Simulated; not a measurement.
# TiSiH2 (quintet): correlated methods under varied settings at distance Ti1–Si2 = 2.708 Å

Aim: run TiSiH2 (quintet) at one geometry under a spread of methods and options, and see what each costs and gives.

Computed with an electronic-structure code, Gaussian basis. Level: the settings change from run to run.

12 further runs of the same task are left out: 1 for a mislabelled method, 10 that didn't finish, 1 set aside as unsound or not needed.

### Step 1. What is computed

The geometry derives from a PBE0/def2-TZVP stationary point (not a proven minimum). One bond is set to the value named and the two fragments are kept rigid.

4 atoms, charge 0, spin multiplicity 5.

Atoms are counted from 1 here; the program's logs count them from 0.

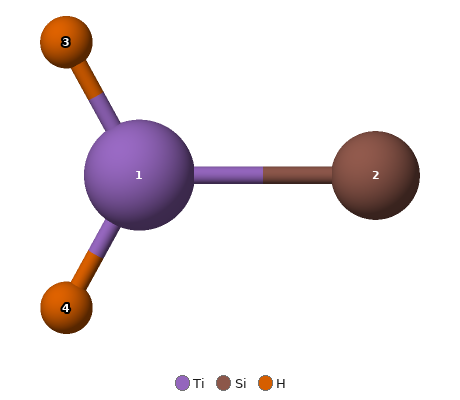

The geometry (titanium purple, silicon brown, hydrogen orange); atoms are numbered from 1 in the order of the file.

### Step 2. MRCISD+Q(relaxed)(4,8)/STO-3G

in.yaml reads:

```yaml
crystal:
  periodic: [false, false, false]
  atoms:
    - {symbol: Ti, position_ang: [0.000000, 0.000000, 0.953813]}
    - {symbol: Si, position_ang: [0.000000, 0.000000, -1.754187]}
    - {symbol: H, position_ang: [0.000000, 1.527869, 1.791296]}
    - {symbol: H, position_ang: [0.000000, -1.527869, 1.791296]}
basis:
  gaussian: {orbitals: STO-3G}
magnetization: {spin_polarized: false, initial_magnetization: 4}
correlation: {method: fic_mrcisd_q_relaxed, electrons: outside_noble_gas, active_space: {window: {electrons: 4, orbitals: 8}}}
scf: {lower_state_search: light}
```

Run with:

```bash
$ dft run in.yaml --threads 1 --pin off --events-out ev --progress --plain --max-ram 2393MiB
```

Standard output, shortened:

```text
Functional definition: HF
  name "HF"
  cite "Fock, Z. Phys. 61, 126 (1930) doi:10.1007/BF01340294"
  parent pbe
[...]
362 factors; integrals over basis functions are off by at most 3.2e-4 eV
[...]
mean field -30649.40647945 eV, -1126.3449132059 hartree, gradient 1.2e-6 eV, S^2 6.000000; 11 other end points of the search recorded, 0 dependent functions left out
reference -30649.40647945 eV, -1126.3449132059 hartree; 21, 17 occupied and 8, 12 virtual orbitals, 362 factors
state -30649.79950675 eV, -1126.3593566929 hartree
contracted CI cycle   1: correlation 0.00000000 eV, 0.0000000000 hartree, residual 7.03e0 eV
contracted CI cycle   2: correlation -1.57649060 eV, -0.0579349609 hartree, residual 1.61e0 eV
contracted CI cycle   3: correlation -1.66826367 eV, -0.0613075590 hartree, residual 7.08e-1 eV
contracted CI cycle   4: correlation -1.68581128 eV, -0.0619524220 hartree, residual 3.97e-1 eV
contracted CI cycle   5: correlation -1.69186501 eV, -0.0621748925 hartree, residual 1.90e-1 eV
contracted CI cycle   6: correlation -1.69322752 eV, -0.0622249636 hartree, residual 8.76e-2 eV
contracted CI cycle   7: correlation -1.69352304 eV, -0.0622358239 hartree, residual 4.66e-2 eV
contracted CI cycle   8: correlation -1.69359973 eV, -0.0622386420 hartree, residual 2.33e-2 eV
contracted CI cycle   9: correlation -1.69362499 eV, -0.0622395704 hartree, residual 1.35e-2 eV
contracted CI cycle  10: correlation -1.69363547 eV, -0.0622399554 hartree, residual 8.21e-3 eV
contracted CI cycle  11: correlation -1.69363885 eV, -0.0622400797 hartree, residual 4.56e-3 eV
contracted CI cycle  12: correlation -1.69363950 eV, -0.0622401038 hartree, residual 2.67e-3 eV
contracted CI cycle  13: correlation -1.69363976 eV, -0.0622401134 hartree, residual 1.02e-3 eV
state -30649.79950675 eV, -1126.3593566929 hartree; corrected -30651.62021288 eV, -1126.4262664091 hartree
Total energy: -30651.62021288 eV, -1126.4262664091 hartree
```

Run time: 2.5 s. Hardware: 1 thread of Intel Xeon 6975P-C, shared host.

From the report: 24 determinants; active occupations 1.00, 0.98, 0.98, 0.97, 0.03, 0.02, 0.02, 0.00.

### Step 3. NEVPT2(8,6)/6-31G

in.yaml reads:

```yaml
crystal:
  periodic: [false, false, false]
  atoms:
    - {symbol: Ti, position_ang: [0.000000, 0.000000, 0.953813]}
    - {symbol: Si, position_ang: [0.000000, 0.000000, -1.754187]}
    - {symbol: H, position_ang: [0.000000, 1.527869, 1.791296]}
    - {symbol: H, position_ang: [0.000000, -1.527869, 1.791296]}
basis:
  gaussian: {orbitals: 6-31G}
magnetization: {spin_polarized: false, initial_magnetization: 4}
hamiltonian: {pseudopotentials: {relativity: none}}
correlation: {method: sc_nevpt2, electrons: outside_noble_gas, active_space: {window: {electrons: 8, orbitals: 6}}}
```

Same command.

Standard output, shortened:

```text
Functional definition: HF
  name "HF"
  cite "Fock, Z. Phys. 61, 126 (1930) doi:10.1007/BF01340294"
  parent pbe
[...]
608 factors; integrals over basis functions are off by at most 2.8e-4 eV
[...]
mean field -30974.62574872 eV, -1138.2965009100 hartree, gradient 9.9e-7 eV, S^2 6.000000; 21 other end points of the search recorded, 0 dependent functions left out
reference -30974.62574872 eV, -1138.2965009100 hartree; 21, 17 occupied and 25, 29 virtual orbitals, 608 factors
state -30974.62666112 eV, -1138.2965344401 hartree
state -30974.62666112 eV, -1138.2965344401 hartree; corrected -30976.62962130 eV, -1138.3701418692 hartree
WARN: 2 active orbitals are nearly empty or full. The corrections depend on them more than the energy does, and are more stable in an active space without them
Total energy: -30976.62962130 eV, -1138.3701418692 hartree
```

Run time: 11 s. Hardware: 1 thread of Intel Xeon 6975P-C, shared host.

From the report: 6 determinants; active occupations 2.00, 2.00, 1.00, 1.00, 1.00, 1.00. The report marks this result as in doubt.

### Step 4. CCSD/def2-SVPD

in.yaml reads:

```yaml
crystal:
  periodic: [false, false, false]
  atoms:
    - {symbol: Ti, position_ang: [0.000000, 0.000000, 0.953813]}
    - {symbol: Si, position_ang: [0.000000, 0.000000, -1.754187]}
    - {symbol: H, position_ang: [0.000000, 1.527869, 1.791296]}
    - {symbol: H, position_ang: [0.000000, -1.527869, 1.791296]}
basis:
  gaussian: {orbitals: def2-SVPD}
magnetization: {spin_polarized: false, initial_magnetization: 4}
hamiltonian: {xc: {name: B3LYP}}
correlation: {method: ccsd, electrons: outside_noble_gas, diis_vectors: 4}
scf: {lower_state_search: light}
```

Launched as before.

Standard output, shortened:

```text
Functional definition: B3LYP
  name "B3LYP"
  cite "Stephens, Devlin, Chabalowski & Frisch, J. Phys. Chem. 98, 11623 (1994) doi:10.1021/j100096a001"
  cite "Becke, Phys. Rev. A 38, 3098 (1988) doi:10.1103/PhysRevA.38.3098"
  cite "Lee, Yang & Parr, Phys. Rev. B 37, 785 (1988) doi:10.1103/PhysRevB.37.785"
  cite "Vosko, Wilk & Nusair, Can. J. Phys. 58, 1200 (1980) doi:10.1139/p80-159"
[...]
750 factors; integrals over basis functions are off by at most 9.2e-4 eV
[...]
mean field -31015.85431383 eV, -1139.8116227321 hartree, gradient 1.2e-6 eV, S^2 6.000000; 8 other end points of the search recorded, 0 dependent functions left out
[...]
14 core orbitals not correlated: weight in the atoms' cores, before any rotation towards them, 1.000 or more for the frozen orbitals, at most 0.000 for the correlated occupied ones
reference -30970.36937741 eV, -1138.1400821495 hartree; 7, 3 occupied and 53, 57 virtual orbitals, 750 factors
second order -5.03654585 eV of doubles, -0.97008288 eV of singles
cycle   1  -5.42833857 eV  change    4.2e-1 eV  update   2.1e-1
[...]
cycle  20  -6.06967016 eV  change   -5.2e-7 eV  update   1.0e-5
Total energy: -30976.43904757 eV, -1138.3631384136 hartree
```

Wall time 24 s (1 thread of Intel Xeon 6975P-C, shared host).

From the report: correlation -6.0697 eV; T1 0.045; largest double amplitude 0.06. The orbitals are Kohn-Sham ones, so correlation energy and T1 don't compare with those on Hartree-Fock orbitals.

### Step 5. All runs side by side

 † marks a result that the program doubts.

| level | correlated | functions | energy (eV) | time |
| --- | --- | --- | --- | --- |
| MRCISD+Q(relaxed)(4,8)/STO-3G | outside noble gas | 29 | -30651.6202 | 2.5 s |
| NEVPT2(8,6)/6-31G † | outside noble gas | 46 | -30976.6296 | 11 s |
| CCSD/def2-SVPD (on B3LYP orbitals) | outside noble gas | 74 | -30976.4390 | 24 s |

### Step 6. What came out

```
quantity                                     value
    runs                                         3
quickest      MRCISD+Q(relaxed)(4,8)/STO-3G, 2.5 s
 slowest  CCSD/def2-SVPD (on B3LYP orbitals), 24 s
```

Total energies in different bases, with other cores or another treatment of relativity can't be set against each other. CCSD/def2-SVPD (on B3LYP orbitals) took 9 times as long as MRCISD+Q(relaxed)(4,8)/STO-3G; the jobs differ in more than the method.
